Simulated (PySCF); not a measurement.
**SnCl4: changing the method**

Aim: see what other levels and later steps give for SnCl4.

Computed with PySCF 2.14.0. Level: each script names its method and basis.

5 further runs of the same task are left out: 1 for a known fault of the program, 4 that didn't finish.

## 1. Where the work starts

SnCl4: 5 atoms, charge 0, spin multiplicity 1.

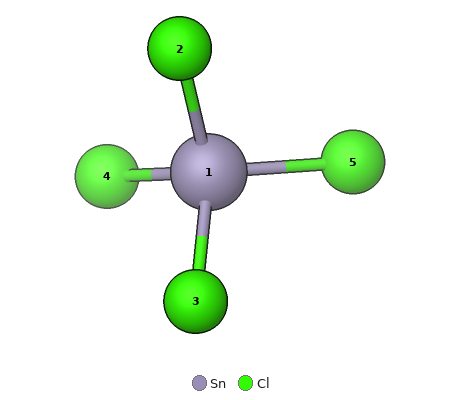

As it starts; tin purple, chlorine green; atoms are numbered from 1 in the order of the file.

## 2. The base run

Contents of input.py:

```python
from pyscf import gto, dft

mol = gto.M(
    atom='Sn 0 0 0; Cl 0.0022 1.8915 -1.3375; Cl 0 -1.8915 -1.3375; Cl 1.8904 -0.0011 1.339; Cl -1.8926 0.0011 1.336',
    basis='3-21g',
    charge=0,
    spin=0,
    symmetry=True,
    verbose=4,
)
mf = dft.RKS(mol, xc='wb97x')
mf.kernel()
mf.dip_moment()
print('orbital energies (hartree):', mf.mo_energy[..., max(0, mol.nelec[1]-3):mol.nelec[0]+3].round(4))
```

On the command line:

```
$ OMP_NUM_THREADS=1 python input.py
```

The log of the run, cut to the lines that bear on the results:

```text
[lines on the frontier levels of each cycle are left out]
PySCF version 2.14.0

[INPUT] verbose = 4
[INPUT] num. atoms = 5
[INPUT] num. electrons = 118
[INPUT] charge = 0
[INPUT] spin (= nelec alpha-beta = 2S) = 0
[INPUT] symmetry True subgroup None
[INPUT] Mole.unit = angstrom
[INPUT] Symbol           X                Y                Z      unit          X                Y                Z       unit  Magmom
[INPUT]  1 Sn     0.000000000000   0.000000000000   0.000000000000 AA    0.000000000000   0.000000000000   0.000000000000 Bohr   0.0
[INPUT]  2 Cl     0.002200000000   1.891500000000  -1.337500000000 AA    0.004157397474   3.574416964615  -2.527508691606 Bohr   0.0
[INPUT]  3 Cl     0.000000000000  -1.891500000000  -1.337500000000 AA    0.000000000000  -3.574416964615  -2.527508691606 Bohr   0.0
[INPUT]  4 Cl     1.890400000000  -0.001100000000   1.339000000000 AA    3.572338265878  -0.002078698737   2.530343280793 Bohr   0.0
[INPUT]  5 Cl    -1.892600000000   0.001100000000   1.336000000000 AA   -3.576495663352   0.002078698737   2.524674102419 Bohr   0.0

nuclear repulsion = 1019.20967187141
point group symmetry = C1
symmetry origin: [0. 0. 0.]
symmetry axis x: [1. 0. 0.]
symmetry axis y: [0. 1. 0.]
symmetry axis z: [0. 0. 1.]
num. orbitals of irrep A = 83
number of shells = 41
number of NR pGTOs = 189
number of NR cGTOs = 83
basis = 3-21g
ecp = {}

******** <class 'pyscf.dft.rks.RKS'> ********
method = RKS
initial guess = minao
damping factor = 0
level_shift factor = 0
DIIS = <class 'pyscf.scf.diis.CDIIS'>
diis_start_cycle = 1
diis_space = 8
diis_damp = 0
SCF conv_tol = 1e-09
SCF conv_tol_grad = None
SCF max_cycles = 50
direct_scf = True
direct_scf_tol = 1e-13
XC library pyscf.dft.libxc version 7.0.0
    S. Lehtola, C. Steigemann, M. J.T. Oliveira, and M. A.L. Marques.,  SoftwareX 7, 1–5 (2018)
XC functionals = wb97x
    J.-D. Chai and M. Head-Gordon.,  J. Chem. Phys. 128, 084106 (2008)
radial grids:
    Treutler-Ahlrichs [JCP 102, 346 (1995); DOI:10.1063/1.469408] (M4) radial grids

becke partition: Becke, JCP 88, 2547 (1988); DOI:10.1063/1.454033
pruning grids: <function nwchem_prune>
grids dens level: 3
symmetrized grids: True
atomic radii adjust function: <function treutler_atomic_radii_adjust>
small_rho_cutoff = 0
Set gradient conv threshold to 3.16228e-05
Initial guess from minao.
tot grids = 97480
init E= -7817.3455144877
cycle= 1 E= -7830.91753513502  delta_E= -13.6  |g|= 0.445  |ddm|= 2.45
cycle= 2 E= -7830.97844188961  delta_E= -0.0609  |g|= 0.296  |ddm|=  1.4
cycle= 3 E= -7831.00654519392  delta_E= -0.0281  |g|= 0.0147  |ddm|= 0.481
cycle= 4 E= -7831.00665463004  delta_E= -0.000109  |g|= 0.00369  |ddm|= 0.0361
cycle= 5 E= -7831.00666629475  delta_E= -1.17e-05  |g|= 0.000833  |ddm|= 0.0129
cycle= 6 E= -7831.00666713951  delta_E= -8.45e-07  |g|= 0.000106  |ddm|= 0.00404
cycle= 7 E= -7831.00666715395  delta_E= -1.44e-08  |g|= 1.18e-05  |ddm|= 0.000578
cycle= 8 E= -7831.0066671542  delta_E= -2.46e-10  |g|= 1.8e-06  |ddm|= 6.24e-05
Extra cycle  E= -7831.00666715412  delta_E= 8e-11  |g|= 8.18e-07  |ddm|= 5.56e-06
converged SCF energy = -7831.00666715412
Dipole moment(X, Y, Z, Debye):  0.00009, -0.00000, -0.00000
orbital energies (hartree): [-0.4656 -0.4656 -0.4656 -0.0726  0.0423  0.0423]
```

Wall time 22 s (1 thread of Arm Neoverse N1, shared host); peak memory 0.43 GiB.

Base result: E(SCF) = -7831.006667 Eh, 8 cycles, μ = 0.00 D.

No relativity is included for the heavy element.

## 3. Revpbe

Run 1 changes functional: wb97x → revpbe.

Changes to input.py since step 2:

```diff
@@ -10,3 +10,3 @@
 )
-mf = dft.RKS(mol, xc='wb97x')
+mf = dft.RKS(mol, xc='revpbe')
 mf.kernel()
```

On the command line:

```
$ OMP_NUM_THREADS=1 python input.py
```

The log of the run:

```text
PySCF version 2.14.0

[INPUT] verbose = 4
[INPUT] num. atoms = 5
[INPUT] num. electrons = 118
[INPUT] charge = 0
[INPUT] spin (= nelec alpha-beta = 2S) = 0
[INPUT] symmetry True subgroup None
[INPUT] Mole.unit = angstrom
[INPUT] Symbol           X                Y                Z      unit          X                Y                Z       unit  Magmom
[INPUT]  1 Sn     0.000000000000   0.000000000000   0.000000000000 AA    0.000000000000   0.000000000000   0.000000000000 Bohr   0.0
[INPUT]  2 Cl     0.002200000000   1.891500000000  -1.337500000000 AA    0.004157397474   3.574416964615  -2.527508691606 Bohr   0.0
[INPUT]  3 Cl     0.000000000000  -1.891500000000  -1.337500000000 AA    0.000000000000  -3.574416964615  -2.527508691606 Bohr   0.0
[INPUT]  4 Cl     1.890400000000  -0.001100000000   1.339000000000 AA    3.572338265878  -0.002078698737   2.530343280793 Bohr   0.0
[INPUT]  5 Cl    -1.892600000000   0.001100000000   1.336000000000 AA   -3.576495663352   0.002078698737   2.524674102419 Bohr   0.0

nuclear repulsion = 1019.20967187141
point group symmetry = C1
symmetry origin: [0. 0. 0.]
symmetry axis x: [1. 0. 0.]
symmetry axis y: [0. 1. 0.]
symmetry axis z: [0. 0. 1.]
num. orbitals of irrep A = 83
number of shells = 41
number of NR pGTOs = 189
number of NR cGTOs = 83
basis = 3-21g
ecp = {}

******** <class 'pyscf.dft.rks.RKS'> ********
method = RKS
initial guess = minao
damping factor = 0
level_shift factor = 0
DIIS = <class 'pyscf.scf.diis.CDIIS'>
diis_start_cycle = 1
diis_space = 8
diis_damp = 0
SCF conv_tol = 1e-09
SCF conv_tol_grad = None
SCF max_cycles = 50
direct_scf = True
direct_scf_tol = 1e-13
XC library pyscf.dft.libxc version 7.0.0
    S. Lehtola, C. Steigemann, M. J.T. Oliveira, and M. A.L. Marques.,  SoftwareX 7, 1–5 (2018)
XC functionals = revpbe
    Y. Zhang and W. Yang.,  Phys. Rev. Lett. 80, 890 (1998)
    J. P. Perdew, K. Burke, and M. Ernzerhof.,  Phys. Rev. Lett. 77, 3865 (1996)
    J. P. Perdew, K. Burke, and M. Ernzerhof.,  Phys. Rev. Lett. 78, 1396 (1997)
radial grids:
    Treutler-Ahlrichs [JCP 102, 346 (1995); DOI:10.1063/1.469408] (M4) radial grids

becke partition: Becke, JCP 88, 2547 (1988); DOI:10.1063/1.454033
pruning grids: <function nwchem_prune>
grids dens level: 3
symmetrized grids: True
atomic radii adjust function: <function treutler_atomic_radii_adjust>
small_rho_cutoff = 0
Set gradient conv threshold to 3.16228e-05
Initial guess from minao.
tot grids = 97480
init E= -7816.73984553788
  HOMO = -0.36691949568844  LUMO = -0.170031821163343  gap/eV = 5.35759
cycle= 1 E= -7830.15055985168  delta_E= -13.4  |g|= 0.449  |ddm|= 2.59
  HOMO = -0.28907644168438  LUMO = -0.173558984499664  gap/eV = 3.14339
cycle= 2 E= -7830.01589789948  delta_E= 0.135  |g|= 0.769  |ddm|= 2.14
  HOMO = -0.313651208586849  LUMO = -0.163409446823772  gap/eV = 4.08829
cycle= 3 E= -7830.2345493652  delta_E= -0.219  |g|= 0.0196  |ddm|= 1.35
  HOMO = -0.316880675084453  LUMO = -0.166978045706719  gap/eV = 4.07906
cycle= 4 E= -7830.23463189314  delta_E= -8.25e-05  |g|= 0.00709  |ddm|= 0.0328
  HOMO = -0.315975621860502  LUMO = -0.165448455709049  gap/eV = 4.09605
cycle= 5 E= -7830.23465720795  delta_E= -2.53e-05  |g|= 0.000229  |ddm|= 0.0169
  HOMO = -0.315975537550945  LUMO = -0.165432235226185  gap/eV = 4.09649
cycle= 6 E= -7830.23465722686  delta_E= -1.89e-08  |g|= 3.98e-05  |ddm|= 0.000407
  HOMO = -0.315978066539691  LUMO = -0.165432308886185  gap/eV = 4.09656
cycle= 7 E= -7830.23465722725  delta_E= -3.86e-10  |g|= 2.82e-05  |ddm|= 0.000111
  HOMO = -0.315975530221467  LUMO = -0.16543237064926  gap/eV = 4.09649
Extra cycle  E= -7830.23465722649  delta_E= 7.53e-10  |g|= 5.27e-05  |ddm|= 0.000134
converged SCF energy = -7830.23465722649
Dipole moment(X, Y, Z, Debye): -0.00043,  0.00001,  0.00000
orbital energies (hartree): [-0.316  -0.316  -0.316  -0.1654 -0.0505 -0.0505]
```

Wall time 12 s (1 thread of Arm Neoverse N1, shared host).

This run: E(SCF) = -7830.234657 Eh, 7 cycles, μ = 0.00 D.

## 4. UKS

Run 2 changes SCF type: RKS → UKS.

Contents of input.py:

```python
from pyscf import gto, dft

mol = gto.M(
    atom='Sn 0 0 0; Cl 0.0022 1.8915 -1.3375; Cl 0 -1.8915 -1.3375; Cl 1.8904 -0.0011 1.339; Cl -1.8926 0.0011 1.336',
    basis='3-21g',
    charge=0,
    spin=0,
    symmetry=True,
    verbose=4,
)
mf = dft.UKS(mol, xc='wb97x')
mf.kernel()
mf.dip_moment()
print('orbital energies (hartree):', [e[max(0, n-3):n+3].round(4) for e, n in zip(mf.mo_energy, mol.nelec)])
```

On the command line:

```
$ OMP_NUM_THREADS=1 python input.py
```

The log of the run:

```text
PySCF version 2.14.0

[INPUT] verbose = 4
[INPUT] num. atoms = 5
[INPUT] num. electrons = 118
[INPUT] charge = 0
[INPUT] spin (= nelec alpha-beta = 2S) = 0
[INPUT] symmetry True subgroup None
[INPUT] Mole.unit = angstrom
[INPUT] Symbol           X                Y                Z      unit          X                Y                Z       unit  Magmom
[INPUT]  1 Sn     0.000000000000   0.000000000000   0.000000000000 AA    0.000000000000   0.000000000000   0.000000000000 Bohr   0.0
[INPUT]  2 Cl     0.002200000000   1.891500000000  -1.337500000000 AA    0.004157397474   3.574416964615  -2.527508691606 Bohr   0.0
[INPUT]  3 Cl     0.000000000000  -1.891500000000  -1.337500000000 AA    0.000000000000  -3.574416964615  -2.527508691606 Bohr   0.0
[INPUT]  4 Cl     1.890400000000  -0.001100000000   1.339000000000 AA    3.572338265878  -0.002078698737   2.530343280793 Bohr   0.0
[INPUT]  5 Cl    -1.892600000000   0.001100000000   1.336000000000 AA   -3.576495663352   0.002078698737   2.524674102419 Bohr   0.0

nuclear repulsion = 1019.20967187141
point group symmetry = C1
symmetry origin: [0. 0. 0.]
symmetry axis x: [1. 0. 0.]
symmetry axis y: [0. 1. 0.]
symmetry axis z: [0. 0. 1.]
num. orbitals of irrep A = 83
number of shells = 41
number of NR pGTOs = 189
number of NR cGTOs = 83
basis = 3-21g
ecp = {}

******** <class 'pyscf.dft.uks.UKS'> ********
method = UKS
initial guess = minao
damping factor = 0
level_shift factor = 0
DIIS = <class 'pyscf.scf.diis.CDIIS'>
diis_start_cycle = 1
diis_space = 8
diis_damp = 0
SCF conv_tol = 1e-09
SCF conv_tol_grad = None
SCF max_cycles = 50
direct_scf = True
direct_scf_tol = 1e-13
number electrons alpha = 59  beta = 59
XC library pyscf.dft.libxc version 7.0.0
    S. Lehtola, C. Steigemann, M. J.T. Oliveira, and M. A.L. Marques.,  SoftwareX 7, 1–5 (2018)
XC functionals = wb97x
    J.-D. Chai and M. Head-Gordon.,  J. Chem. Phys. 128, 084106 (2008)
radial grids:
    Treutler-Ahlrichs [JCP 102, 346 (1995); DOI:10.1063/1.469408] (M4) radial grids

becke partition: Becke, JCP 88, 2547 (1988); DOI:10.1063/1.454033
pruning grids: <function nwchem_prune>
grids dens level: 3
symmetrized grids: True
atomic radii adjust function: <function treutler_atomic_radii_adjust>
small_rho_cutoff = 0
Set gradient conv threshold to 3.16228e-05
tot grids = 97480
init E= -7817.07421359913
[... the frontier-level lines of each cycle are left out ...]
cycle= 1 E= -7830.92022334521  delta_E= -13.8  |g|= 0.314  |ddm|= 1.74
cycle= 2 E= -7830.97854030559  delta_E= -0.0583  |g|= 0.21  |ddm|= 0.972
cycle= 3 E= -7831.00656235643  delta_E= -0.028  |g|= 0.00927  |ddm|= 0.337
cycle= 4 E= -7831.00665688394  delta_E= -9.45e-05  |g|= 0.0024  |ddm|= 0.0237
cycle= 5 E= -7831.00666645512  delta_E= -9.57e-06  |g|= 0.000537  |ddm|= 0.00823
cycle= 6 E= -7831.00666713897  delta_E= -6.84e-07  |g|= 7.55e-05  |ddm|= 0.0025
cycle= 7 E= -7831.00666715379  delta_E= -1.48e-08  |g|= 1.12e-05  |ddm|= 0.0004
cycle= 8 E= -7831.00666715415  delta_E= -3.58e-10  |g|= 3.15e-06  |ddm|= 5.42e-05
Extra cycle  E= -7831.00666715409  delta_E= 5.82e-11  |g|= 1.64e-06  |ddm|= 8.85e-06
converged SCF energy = -7831.00666715409  <S^2> = 5.1052496e-11  2S+1 = 1
Dipole moment(X, Y, Z, Debye):  0.00009, -0.00000, -0.00000
orbital energies (hartree): [array([-0.4656, -0.4656, -0.4656, -0.0726,  0.0423,  0.0423]), array([-0.4656, -0.4656, -0.4656, -0.0726,  0.0423,  0.0423])]
```

It took 32 s on 1 thread of Arm Neoverse N1, shared host.

This run: E(SCF) = -7831.006667 Eh (no change), 8 cycles, μ = 0.00 D.

## 5. Comparison

```tsv
run	E(SCF) (hartree)	from base (eV)	cycles	gap (eV)	SCF dipole (D)
base	-7831.006667	0	8	10.69	0.00
revpbe	-7830.234657	not comparable	7	4.10	0.00
UKS	-7831.006667	0.0000	8	10.69	0.00
```

Wall time on 1 thread of Arm Neoverse N1, shared host, start-up included: base 22 s; revpbe 12 s; UKS 32 s.

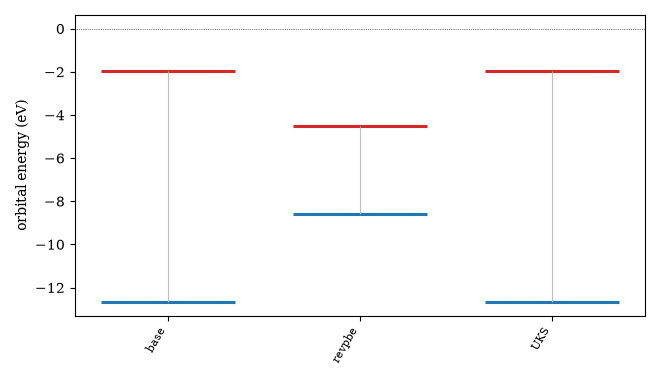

Frontier levels by run: filled blue, empty red.

What this shows: The SCF energy stays the same, to the digits that matter, with UKS. Total energies of different functionals can't be compared with each other; differences within one functional can.
